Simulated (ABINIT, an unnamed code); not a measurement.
System: CsH, space group Pm-3m.

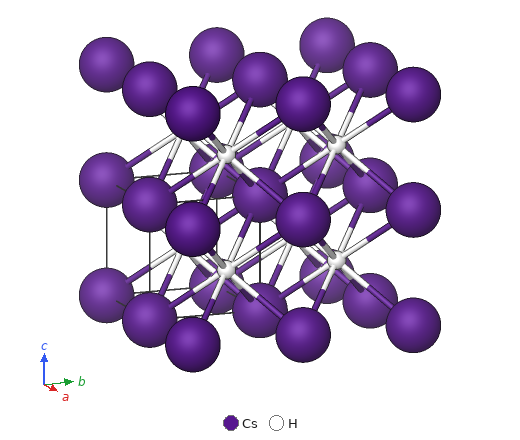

The structure (caesium purple, hydrogen white). 2×2×2 cells are drawn. Some periodic images of atoms are drawn too.

```xyz
2
Lattice="3.6366 0.0000 0.0000 0.0000 3.6366 0.0000 0.0000 0.0000 3.6366" Properties=species:S:1:pos:R:3 pbc="T T T"
Cs    0.0000    0.0000    0.0000
H     1.8183    1.8183    1.8183
```

Level of theory: DFT LDA, scalar-relativistic, plane waves, PseudoDojo norm-conserving pseudopotentials, in ABINIT 10.8.3. Settings: cutoff 31 Ha, 6×6×6 k-mesh, nonlocal form spherical harmonics, fixed occupations, q point (0, 0, 0), field response on, tolvrs 1.00e-10.

Question: Predict the Born charge (rows field, columns displacement), before the sum rule.

Neutrality makes the Born charges add up to zero. The most electronegative element, H, alone carries negative charge. Mean Born charge (rows field, columns displacement), before the sum rule: Cs1 1.17, H2 -1.18 e.

Born charge (rows field, columns displacement), before the sum rule (e), principal values of the symmetric part by kind of site:

| atom | atoms with these values | low | middle | high | mean |
| --- | --- | --- | --- | --- | --- |
| Cs1 | 1 | 1.17 | 1.17 | 1.17 | 1.17 |
| H2 | 1 | -1.18 | -1.18 | -1.18 | -1.18 |

In full for Cs1:

```
1.17 0.00 0.00
0.00 1.17 0.00
0.00 0.00 1.17
```

Measured cost of this study's runs, whether or not they are used above (ABINIT, LDA, CsH, 2 atoms, k-mesh 6×6×6, cutoff 31 Ha), all on 2 MPI ranks of Arm Neoverse N1, shared host:

| run | wall time |
| --- | --- |
| single point | 11 s |
| zone-centre linear response | 3.6 min |

Each time is that of one step. Some steps read the files of earlier runs, which need not all be listed here.

[Host names and launcher messages were left out of these logs when they were recorded.]

[Logs are printed without paths, hosts, clocks, repeated set-up lines and the standing remarks that a program may print on its own settings, such as how far it seeks lower states.]

[Hosts, paths, dates, database ids (printed as entryN), source tags and the programs' standing remarks are cut or masked in the printed files.]
